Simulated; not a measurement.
# Cu: biaxial against axial strain

The task, for Cu: map the energy over biaxial and axial strain.

Computed with an electronic-structure code (DFT r2SCAN, scalar-relativistic, plane waves, PAW, unless a step's input says otherwise).

### 1 Starting point

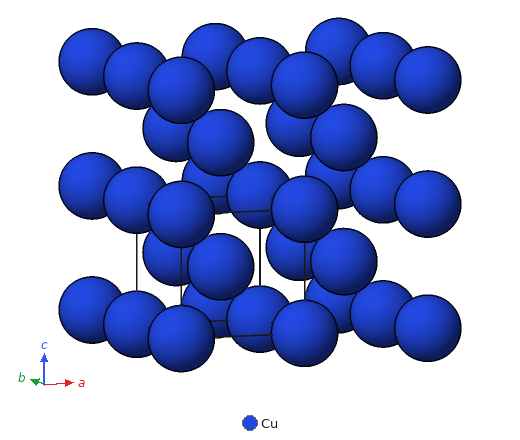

Start, viewed slightly off an axis; copper blue. 2×2×2 cells are drawn. Atoms on the faces are drawn again on the opposite ones. The cell drawn here is the conventional one.

As a file:

```xyz
1
Lattice="-1.4428 1.4428 1.3761 1.4428 -1.4428 1.3761 1.4428 1.4428 -1.3761" Properties=species:S:1:pos:R:3 pbc="T T T"
Cu    0.0000    0.0000    0.0000
```

It goes back to an entry of the Materials Project, which need not be the stable form.

The cell is taken as given, not relaxed at this level.

### 2 Zero of energy

Reference values: F = -6628.7948 eV; pressure 1.31 GPa; largest force 0.000 eV/Å; gap on the mesh none (metal). It was computed beforehand with the settings of the runs below.

### 3 Setting up biaxial against axial strain

The cell is strained by p along both x and y and by q along z, with fractional coordinates fixed.

### 4 At p = -0.080, q = -0.080

The input, input.yaml:

```yaml
crystal:
  lattice:
    - [-1.3273698544, 1.3273698544, 1.265994934]
    - [1.3273698544, -1.3273698544, 1.265994934]
    - [1.3273698544, 1.3273698544, -1.265994934]
  atoms:
    - { symbol: Cu, position: [0.0, 0.0, 0.0] }
basis:
  ecutwfc: 250.0
kpoints:
  mp_grid: { grid: [24, 24, 24] }
hamiltonian:
  xc: r2scan
scf:
  occupations: { method: gaussian, width: 0.15 }
output:
  forces: true
  stress: true
  eigenvalues: true
```

Launch:

```console
$ dft run input.yaml --threads 1 --pin off --max-ram 2560MiB --backend cpu --events-out ev --progress --plain --runs-dir out
```

Output, shortened:

```text
Warning: basis.ecutwfc = 250 eV is below the records' recommended 500 eV, and the density's cutoff is lower with it unless basis.ecutrho_ratio is high enough to keep the records' density cutoff: compare with a run at a higher cutoff
Warning: RAYON_NUM_THREADS=1 ignored (pool sized by the plan → 1); use --threads N
[...]
Pseudopotentials: kind: paw
Pseudopotential: Cu, paw, valence charge 19, recommended cutoff 500 eV (meta_gga), Cu.paw
Functional definition: r2SCAN
[...]
Crystal: 1 atoms, lattice volume = 8.922 Å³
Basis set: ecut = 250 eV, 79 PW (Γ), exchange–correlation on 48×48×48 points (64 copies of the dense FFT grid, shifted against one another)
Bands: 14, of which v1, the nominal top of the filled ones, is band 10 counted from 1 (9 counted from 0)
Symmetry: 16 space group operations
[...]
SCF iter   6: F=-6628.330527 eV  HF=-6628.330527 eV  |F-HF|=2.09e-9  |Δ(HF+E_count)|=   2.73e-6  Δρ=1.12e-5  dr2=4.67e-9  dr2_τ=1.96e-10  ethr=5.26e-10  ⟨swp⟩=4.4  Hψ=64381  notcnv=0
[...]
SCF converged after 6 iterations
Free energy (F): -6628.330527 eV
[...]
E sigma→0 (E₀):  -6628.328812 eV
Entropy (-TS):   -0.003429 eV (-3.429 meV/atom)
Fermi energy:    23.141060 eV
[...]
--- Forces (eV/Å), atoms counted from 1 ---
  atom   1  Cu     0.00000000     0.00000000     0.00000000
[...]
--- Stress (GPa, compression-positive) ---
       72.851127      -0.000000       0.000000
       -0.000000      72.851127       0.000000
        0.000000       0.000000      70.198004
  P = ⅓ Tr σ = 71.9668 GPa (719.668 kbar)
--- Band table (eV; the first three rows and the last of 1063) ---
  k-point 0: bands = ["-94.8480", "-50.4731", "-50.4644", "-50.4644", "11.3574", "18.4438", "18.6965", "18.6965", "19.7146", "20.0210", "51.7658", "51.7658", "53.2224", "57.6856"]
[...]
```

Run time: 9.1 s. Hardware: 1 thread of Arm Neoverse V1, shared host; peak memory 0.37 GiB.

### 5 Point p = -0.080, q = 0.000

Changes to input.yaml since step 4:

```diff
@@ -2,5 +2,5 @@
   lattice:
-    - [-1.3273698544, 1.3273698544, 1.265994934]
-    - [1.3273698544, -1.3273698544, 1.265994934]
-    - [1.3273698544, 1.3273698544, -1.265994934]
+    - [-1.3273698544, 1.3273698544, 1.37608145]
+    - [1.3273698544, -1.3273698544, 1.37608145]
+    - [1.3273698544, 1.3273698544, -1.37608145]
   atoms:
```

Launch:

```console
$ dft run input.yaml --threads 1 --pin off --max-ram 2560MiB --backend cpu --events-out ev --progress --plain --runs-dir out
```

Output, shortened:

```text
[...]
SCF converged after 7 iterations
Free energy (F): -6628.596194 eV
[...]
E sigma→0 (E₀):  -6628.594324 eV
Entropy (-TS):   -0.003740 eV (-3.740 meV/atom)
Fermi energy:    20.869084 eV
[...]
--- Forces (eV/Å), atoms counted from 1 ---
  atom   1  Cu     0.00000000     0.00000000     0.00000000
[...]
--- Stress (GPa, compression-positive) ---
       39.484295       0.000000       0.000000
        0.000000      39.484295       0.000000
        0.000000      -0.000000      41.535567
  P = ⅓ Tr σ = 40.1681 GPa (401.681 kbar)
--- Band table (eV; the first three rows and the last of 1063) ---
  k-point 0: bands = ["-96.7361", "-52.4202", "-52.4202", "-52.4055", "9.8678", "16.8185", "16.8185", "16.9669", "17.7912", "17.9929", "48.5649", "49.4521", "49.4521", "54.2465"]
[...]
```

Run time: 11 s. Hardware: 1 thread of Arm Neoverse V1, shared host; peak memory 0.38 GiB.

### 6 At p = -0.080, q = 0.080

Changes to input.yaml since step 5:

```diff
@@ -2,5 +2,5 @@
   lattice:
-    - [-1.3273698544, 1.3273698544, 1.37608145]
-    - [1.3273698544, -1.3273698544, 1.37608145]
-    - [1.3273698544, 1.3273698544, -1.37608145]
+    - [-1.3273698544, 1.3273698544, 1.486167966]
+    - [1.3273698544, -1.3273698544, 1.486167966]
+    - [1.3273698544, 1.3273698544, -1.486167966]
   atoms:
```

Launch:

```console
$ dft run input.yaml --threads 1 --pin off --max-ram 2560MiB --backend cpu --events-out ev --progress --plain --runs-dir out
```

Output, shortened:

```text
[...]
SCF converged after 7 iterations
Free energy (F): -6628.733037 eV
[...]
E sigma→0 (E₀):  -6628.731365 eV
Entropy (-TS):   -0.003345 eV (-3.345 meV/atom)
Fermi energy:    18.925683 eV
[...]
--- Forces (eV/Å), atoms counted from 1 ---
  atom   1  Cu     0.00000000     0.00000000     0.00000000
[...]
--- Stress (GPa, compression-positive) ---
       17.040335      -0.000000       0.000000
       -0.000000      17.040335       0.000000
        0.000000       0.000000      14.984337
  P = ⅓ Tr σ = 16.3550 GPa (163.550 kbar)
--- Band table (eV; the first three rows and the last of 1063) ---
  k-point 0: bands = ["-98.3721", "-54.1287", "-54.1287", "-54.0297", "8.6103", "15.1518", "15.1518", "15.4549", "15.9070", "16.4800", "44.8903", "47.0220", "47.0220", "50.3389"]
[...]
```

Run time: 10 s. Hardware: 1 thread of Arm Neoverse V1, shared host; peak memory 0.38 GiB.

### 7 At p = 0.000, q = -0.080

Changes to input.yaml since step 6:

```diff
@@ -2,5 +2,5 @@
   lattice:
-    - [-1.3273698544, 1.3273698544, 1.486167966]
-    - [1.3273698544, -1.3273698544, 1.486167966]
-    - [1.3273698544, 1.3273698544, -1.486167966]
+    - [-1.44279332, 1.44279332, 1.265994934]
+    - [1.44279332, -1.44279332, 1.265994934]
+    - [1.44279332, 1.44279332, -1.265994934]
   atoms:
```

Launch:

```console
$ dft run input.yaml --threads 1 --pin off --max-ram 2560MiB --backend cpu --events-out ev --progress --plain --runs-dir out
```

Output, shortened:

```text
[...]
SCF converged after 7 iterations
Free energy (F): -6628.743831 eV
[...]
E sigma→0 (E₀):  -6628.741925 eV
Entropy (-TS):   -0.003812 eV (-3.812 meV/atom)
Fermi energy:    18.787404 eV
[...]
--- Forces (eV/Å), atoms counted from 1 ---
  atom   1  Cu    -0.00000000     0.00000000    -0.00000000
[...]
--- Stress (GPa, compression-positive) ---
       14.858237       0.000000       0.000000
        0.000000      14.858237       0.000000
        0.000000       0.000000      17.419000
  P = ⅓ Tr σ = 15.7118 GPa (157.118 kbar)
--- Band table (eV; the first three rows and the last of 1063) ---
  k-point 0: bands = ["-98.4950", "-54.2857", "-54.1904", "-54.1904", "8.5149", "14.8422", "15.3069", "15.3069", "15.6513", "16.4334", "44.5132", "44.5132", "48.8968", "49.7759"]
[...]
```

It took 10 s on 1 thread of Arm Neoverse V1, shared host; peak memory 0.38 GiB.

### 8 At p = 0.000, q = 0.080

Changes to input.yaml since step 7:

```diff
@@ -2,5 +2,5 @@
   lattice:
-    - [-1.44279332, 1.44279332, 1.265994934]
-    - [1.44279332, -1.44279332, 1.265994934]
-    - [1.44279332, 1.44279332, -1.265994934]
+    - [-1.44279332, 1.44279332, 1.486167966]
+    - [1.44279332, -1.44279332, 1.486167966]
+    - [1.44279332, 1.44279332, -1.486167966]
   atoms:
```

Launch:

```console
$ dft run input.yaml --threads 1 --pin off --max-ram 2560MiB --backend cpu --events-out ev --progress --plain --runs-dir out
```

Output, shortened:

```text
[...]
SCF converged after 7 iterations
Free energy (F): -6628.765295 eV
[...]
E sigma→0 (E₀):  -6628.763183 eV
Entropy (-TS):   -0.004224 eV (-4.224 meV/atom)
Fermi energy:    15.256691 eV
[...]
--- Forces (eV/Å), atoms counted from 1 ---
  atom   1  Cu    -0.00000000     0.00000000     0.00000000
[...]
--- Stress (GPa, compression-positive) ---
       -9.634527      -0.000000      -0.000000
       -0.000000      -9.634527       0.000000
       -0.000000       0.000000     -11.522811
  P = ⅓ Tr σ = -10.2640 GPa (-102.640 kbar)
--- Band table (eV; the first three rows and the last of 1063) ---
  k-point 0: bands = ["-101.5888", "-57.4195", "-57.3528", "-57.3528", "6.2499", "11.8550", "11.8550", "12.2494", "12.8101", "13.0092", "40.6282", "41.2501", "41.2501", "43.6949"]
[...]
```

Wall time 11 s (1 thread of Arm Neoverse V1, shared host); peak memory 0.39 GiB.

### 9 At p = 0.080, q = -0.080

Changes to input.yaml since step 8:

```diff
@@ -2,5 +2,5 @@
   lattice:
-    - [-1.44279332, 1.44279332, 1.486167966]
-    - [1.44279332, -1.44279332, 1.486167966]
-    - [1.44279332, 1.44279332, -1.486167966]
+    - [-1.5582167856, 1.5582167856, 1.265994934]
+    - [1.5582167856, -1.5582167856, 1.265994934]
+    - [1.5582167856, 1.5582167856, -1.265994934]
   atoms:
```

Launch:

```console
$ dft run input.yaml --threads 1 --pin off --max-ram 2560MiB --backend cpu --events-out ev --progress --plain --runs-dir out
```

Output, shortened:

```text
Warning: basis.ecutwfc = 250 eV is below the records' recommended 500 eV, and the density's cutoff is lower with it unless basis.ecutrho_ratio is high enough to keep the records' density cutoff: compare with a run at a higher cutoff
Warning: RAYON_NUM_THREADS=1 ignored (pool sized by the plan → 1); use --threads N
[...]
[... 3 set-up lines as earlier in the session ...]
[...]
Crystal: 1 atoms, lattice volume = 12.296 Å³
[...]
E sigma→0 (E₀):  -6628.719461 eV
Entropy (-TS):   -0.003334 eV (-3.334 meV/atom)
Fermi energy:    15.420183 eV
[...]
--- Forces (eV/Å), atoms counted from 1 ---
  atom   1  Cu     0.00000000    -0.00000000    -0.00000000
[...]
--- Stress (GPa, compression-positive) ---
      -10.077532      -0.000000       0.000000
       -0.000000     -10.077532       0.000000
        0.000000       0.000000      -1.789570
  P = ⅓ Tr σ = -7.3149 GPa (-73.149 kbar)
--- Band table (eV; the first three rows and the last of 1063) ---
  k-point 0: bands = ["-101.5689", "-57.3253", "-57.3003", "-57.3003", "6.3255", "11.5976", "12.3455", "12.3732", "12.3732", "13.2144", "37.8316", "37.8316", "41.5207", "42.8396"]
[...]
```

It took 12 s on 1 thread of Arm Neoverse V1, shared host; peak memory 0.39 GiB.

### 10 At p = 0.080, q = 0.000

Changes to input.yaml since step 9:

```diff
@@ -2,5 +2,5 @@
   lattice:
-    - [-1.5582167856, 1.5582167856, 1.265994934]
-    - [1.5582167856, -1.5582167856, 1.265994934]
-    - [1.5582167856, 1.5582167856, -1.265994934]
+    - [-1.5582167856, 1.5582167856, 1.37608145]
+    - [1.5582167856, -1.5582167856, 1.37608145]
+    - [1.5582167856, 1.5582167856, -1.37608145]
   atoms:
```

Launch:

```console
$ dft run input.yaml --threads 1 --pin off --max-ram 2560MiB --backend cpu --events-out ev --progress --plain --runs-dir out
```

Output, shortened:

```text
Warning: basis.ecutwfc = 250 eV is below the records' recommended 500 eV, and the density's cutoff is lower with it unless basis.ecutrho_ratio is high enough to keep the records' density cutoff: compare with a run at a higher cutoff
Warning: RAYON_NUM_THREADS=1 ignored (pool sized by the plan → 1); use --threads N
[...]
[... 3 set-up lines as earlier in the session ...]
[...]
Crystal: 1 atoms, lattice volume = 13.365 Å³
[...]
E sigma→0 (E₀):  -6628.677059 eV
Entropy (-TS):   -0.003858 eV (-3.858 meV/atom)
Fermi energy:    13.838459 eV
[...]
--- Forces (eV/Å), atoms counted from 1 ---
  atom   1  Cu    -0.00000000     0.00000000     0.00000000
[...]
--- Stress (GPa, compression-positive) ---
      -12.882335       0.000000       0.000000
        0.000000     -12.882335      -0.000000
        0.000000       0.000000      -8.909175
  P = ⅓ Tr σ = -11.5579 GPa (-115.579 kbar)
--- Band table (eV; the first three rows and the last of 1063) ---
  k-point 0: bands = ["-102.8968", "-58.7014", "-58.7014", "-58.6552", "5.3333", "10.4451", "10.9179", "10.9179", "11.3452", "11.6788", "36.8716", "36.8716", "40.2735", "40.9115"]
[...]
```

It took 14 s on 1 thread of Arm Neoverse V1, shared host; peak memory 0.4 GiB.

### 11 p = 0.080, q = 0.080

Changes to input.yaml since step 10:

```diff
@@ -2,5 +2,5 @@
   lattice:
-    - [-1.5582167856, 1.5582167856, 1.37608145]
-    - [1.5582167856, -1.5582167856, 1.37608145]
-    - [1.5582167856, 1.5582167856, -1.37608145]
+    - [-1.5582167856, 1.5582167856, 1.486167966]
+    - [1.5582167856, -1.5582167856, 1.486167966]
+    - [1.5582167856, 1.5582167856, -1.486167966]
   atoms:
```

Launch:

```console
$ dft run input.yaml --threads 1 --pin off --max-ram 2560MiB --backend cpu --events-out ev --progress --plain --runs-dir out
```

Output, shortened:

```text
[...]
SCF converged after 7 iterations
Free energy (F): -6628.583709 eV
[...]
E sigma→0 (E₀):  -6628.581702 eV
Entropy (-TS):   -0.004014 eV (-4.014 meV/atom)
Fermi energy:    12.479935 eV
[...]
--- Forces (eV/Å), atoms counted from 1 ---
  atom   1  Cu     0.00000000     0.00000000    -0.00000000
[...]
--- Stress (GPa, compression-positive) ---
      -14.397366       0.000000      -0.000000
        0.000000     -14.397366       0.000000
        0.000000       0.000000     -16.064557
  P = ⅓ Tr σ = -14.9531 GPa (-149.531 kbar)
--- Band table (eV; the first three rows and the last of 1063) ---
  k-point 0: bands = ["-104.1608", "-59.9407", "-59.9273", "-59.9273", "4.4882", "9.4187", "9.5154", "9.5154", "10.2037", "10.3367", "35.9980", "35.9980", "37.3058", "38.0060"]
[...]
```

Run time: 12 s. Hardware: 1 thread of Arm Neoverse V1, shared host; peak memory 0.4 GiB.

### 12 Point p = -0.080, q = -0.040

Changes to input.yaml since step 11:

```diff
@@ -2,5 +2,5 @@
   lattice:
-    - [-1.5582167856, 1.5582167856, 1.486167966]
-    - [1.5582167856, -1.5582167856, 1.486167966]
-    - [1.5582167856, 1.5582167856, -1.486167966]
+    - [-1.3273698544, 1.3273698544, 1.321038192]
+    - [1.3273698544, -1.3273698544, 1.321038192]
+    - [1.3273698544, 1.3273698544, -1.321038192]
   atoms:
```

Launch:

```console
$ dft run input.yaml --threads 1 --pin off --max-ram 2560MiB --backend cpu --events-out ev --progress --plain --runs-dir out
```

Output, shortened:

```text
[...]
SCF converged after 7 iterations
Free energy (F): -6628.476449 eV
[...]
E sigma→0 (E₀):  -6628.474572 eV
Entropy (-TS):   -0.003755 eV (-3.755 meV/atom)
Fermi energy:    21.952263 eV
[...]
--- Forces (eV/Å), atoms counted from 1 ---
  atom   1  Cu     0.00000000     0.00000000     0.00000000
[...]
--- Stress (GPa, compression-positive) ---
       54.457984       0.000000       0.000000
        0.000000      54.457984       0.000000
        0.000000      -0.000000      54.174739
  P = ⅓ Tr σ = 54.3636 GPa (543.636 kbar)
--- Band table (eV; the first three rows and the last of 1063) ---
  k-point 0: bands = ["-95.8399", "-51.4905", "-51.4891", "-51.4891", "10.5768", "17.6734", "17.6959", "17.6959", "18.8288", "18.8575", "50.6188", "50.6188", "50.7511", "56.2769"]
[...]
```

Wall time 10 s (1 thread of Arm Neoverse V1, shared host); peak memory 0.37 GiB.

### 13 At p = -0.080, q = 0.040

Changes to input.yaml since step 12:

```diff
@@ -2,5 +2,5 @@
   lattice:
-    - [-1.3273698544, 1.3273698544, 1.321038192]
-    - [1.3273698544, -1.3273698544, 1.321038192]
-    - [1.3273698544, 1.3273698544, -1.321038192]
+    - [-1.3273698544, 1.3273698544, 1.431124708]
+    - [1.3273698544, -1.3273698544, 1.431124708]
+    - [1.3273698544, 1.3273698544, -1.431124708]
   atoms:
```

Launch:

```console
$ dft run input.yaml --threads 1 --pin off --max-ram 2560MiB --backend cpu --events-out ev --progress --plain --runs-dir out
```

Output, shortened:

```text
Warning: basis.ecutwfc = 250 eV is below the records' recommended 500 eV, and the density's cutoff is lower with it unless basis.ecutrho_ratio is high enough to keep the records' density cutoff: compare with a run at a higher cutoff
Warning: RAYON_NUM_THREADS=1 ignored (pool sized by the plan → 1); use --threads N
[...]
[... 3 set-up lines as earlier in the session ...]
[...]
Crystal: 1 atoms, lattice volume = 10.086 Å³
[...]
E sigma→0 (E₀):  -6628.673716 eV
Entropy (-TS):   -0.003520 eV (-3.520 meV/atom)
Fermi energy:    19.873259 eV
[...]
--- Forces (eV/Å), atoms counted from 1 ---
  atom   1  Cu    -0.00000000    -0.00000000    -0.00000000
[...]
--- Stress (GPa, compression-positive) ---
       27.815656       0.000000       0.000000
        0.000000      27.815656       0.000000
        0.000000       0.000000      30.374943
  P = ⅓ Tr σ = 28.6688 GPa (286.688 kbar)
--- Band table (eV; the first three rows and the last of 1063) ---
  k-point 0: bands = ["-97.6340", "-53.3378", "-53.3378", "-53.2921", "9.1999", "15.8463", "15.8463", "16.0929", "16.8101", "17.2079", "46.6224", "48.2480", "48.2480", "52.3208"]
[...]
```

Run time: 11 s. Hardware: 1 thread of Arm Neoverse V1, shared host; peak memory 0.38 GiB.

### 14 At p = -0.040, q = -0.080

Changes to input.yaml since step 13:

```diff
@@ -2,5 +2,5 @@
   lattice:
-    - [-1.3273698544, 1.3273698544, 1.431124708]
-    - [1.3273698544, -1.3273698544, 1.431124708]
-    - [1.3273698544, 1.3273698544, -1.431124708]
+    - [-1.3850815872, 1.3850815872, 1.265994934]
+    - [1.3850815872, -1.3850815872, 1.265994934]
+    - [1.3850815872, 1.3850815872, -1.265994934]
   atoms:
```

Launch:

```console
$ dft run input.yaml --threads 1 --pin off --max-ram 2560MiB --backend cpu --events-out ev --progress --plain --runs-dir out
```

Output, shortened:

```text
[...]
SCF converged after 7 iterations
Free energy (F): -6628.603515 eV
[...]
E sigma→0 (E₀):  -6628.601537 eV
Entropy (-TS):   -0.003956 eV (-3.956 meV/atom)
Fermi energy:    20.831885 eV
[...]
--- Forces (eV/Å), atoms counted from 1 ---
  atom   1  Cu    -0.00000000     0.00000000     0.00000000
[...]
--- Stress (GPa, compression-positive) ---
       40.094922       0.000000       0.000000
        0.000000      40.094922      -0.000000
        0.000000       0.000000      38.265047
  P = ⅓ Tr σ = 39.4850 GPa (394.850 kbar)
--- Band table (eV; the first three rows and the last of 1063) ---
  k-point 0: bands = ["-96.7636", "-52.4693", "-52.4351", "-52.4351", "9.8416", "16.5907", "17.0051", "17.0051", "17.5460", "18.0986", "48.0581", "48.0581", "50.9261", "53.5462"]
[...]
```

It took 12 s on 1 thread of Arm Neoverse V1, shared host; peak memory 0.38 GiB.

### 15 At p = -0.040, q = 0.000

Changes to input.yaml since step 14:

```diff
@@ -2,5 +2,5 @@
   lattice:
-    - [-1.3850815872, 1.3850815872, 1.265994934]
-    - [1.3850815872, -1.3850815872, 1.265994934]
-    - [1.3850815872, 1.3850815872, -1.265994934]
+    - [-1.3850815872, 1.3850815872, 1.37608145]
+    - [1.3850815872, -1.3850815872, 1.37608145]
+    - [1.3850815872, 1.3850815872, -1.37608145]
   atoms:
```

Launch:

```console
$ dft run input.yaml --threads 1 --pin off --max-ram 2560MiB --backend cpu --events-out ev --progress --plain --runs-dir out
```

Output, shortened:

```text
[...]
SCF converged after 7 iterations
Free energy (F): -6628.744636 eV
[...]
E sigma→0 (E₀):  -6628.742550 eV
Entropy (-TS):   -0.004172 eV (-4.172 meV/atom)
Fermi energy:    18.757371 eV
[...]
--- Forces (eV/Å), atoms counted from 1 ---
  atom   1  Cu     0.00000000     0.00000000     0.00000000
[...]
--- Stress (GPa, compression-positive) ---
       18.031672      -0.000000       0.000000
       -0.000000      18.031672      -0.000000
        0.000000      -0.000000      18.528844
  P = ⅓ Tr σ = 18.1974 GPa (181.974 kbar)
--- Band table (eV; the first three rows and the last of 1063) ---
  k-point 0: bands = ["-98.5777", "-54.2892", "-54.2844", "-54.2844", "8.4771", "15.0190", "15.0395", "15.0395", "16.0508", "16.0864", "46.1302", "46.1302", "46.2966", "51.0829"]
[...]
```

Wall time 11 s (1 thread of Arm Neoverse V1, shared host); peak memory 0.38 GiB.

### 16 p = -0.040, q = 0.080

Changes to input.yaml since step 15:

```diff
@@ -2,5 +2,5 @@
   lattice:
-    - [-1.3850815872, 1.3850815872, 1.37608145]
-    - [1.3850815872, -1.3850815872, 1.37608145]
-    - [1.3850815872, 1.3850815872, -1.37608145]
+    - [-1.3850815872, 1.3850815872, 1.486167966]
+    - [1.3850815872, -1.3850815872, 1.486167966]
+    - [1.3850815872, 1.3850815872, -1.486167966]
   atoms:
```

Launch:

```console
$ dft run input.yaml --threads 1 --pin off --max-ram 2560MiB --backend cpu --events-out ev --progress --plain --runs-dir out
```

Output, shortened:

```text
Warning: basis.ecutwfc = 250 eV is below the records' recommended 500 eV, and the density's cutoff is lower with it unless basis.ecutrho_ratio is high enough to keep the records' density cutoff: compare with a run at a higher cutoff
Warning: RAYON_NUM_THREADS=1 ignored (pool sized by the plan → 1); use --threads N
[...]
[... 3 set-up lines as earlier in the session ...]
[...]
Crystal: 1 atoms, lattice volume = 11.405 Å³
[...]
E sigma→0 (E₀):  -6628.787125 eV
Entropy (-TS):   -0.003804 eV (-3.804 meV/atom)
Fermi energy:    16.993004 eV
[...]
--- Forces (eV/Å), atoms counted from 1 ---
  atom   1  Cu    -0.00000000     0.00000000    -0.00000000
[...]
--- Stress (GPa, compression-positive) ---
        2.974426       0.000000       0.000000
        0.000000       2.974426       0.000000
        0.000000       0.000000      -1.848939
  P = ⅓ Tr σ = 1.3666 GPa (13.666 kbar)
--- Band table (eV; the first three rows and the last of 1063) ---
  k-point 0: bands = ["-99.9706", "-55.7721", "-55.7721", "-55.6713", "7.3710", "13.6855", "13.6855", "13.8218", "14.3892", "14.7518", "42.6387", "43.9874", "43.9874", "47.2012"]
[...]
```

Run time: 11 s. Hardware: 1 thread of Arm Neoverse V1, shared host; peak memory 0.39 GiB.

[end of part 1 of 2]
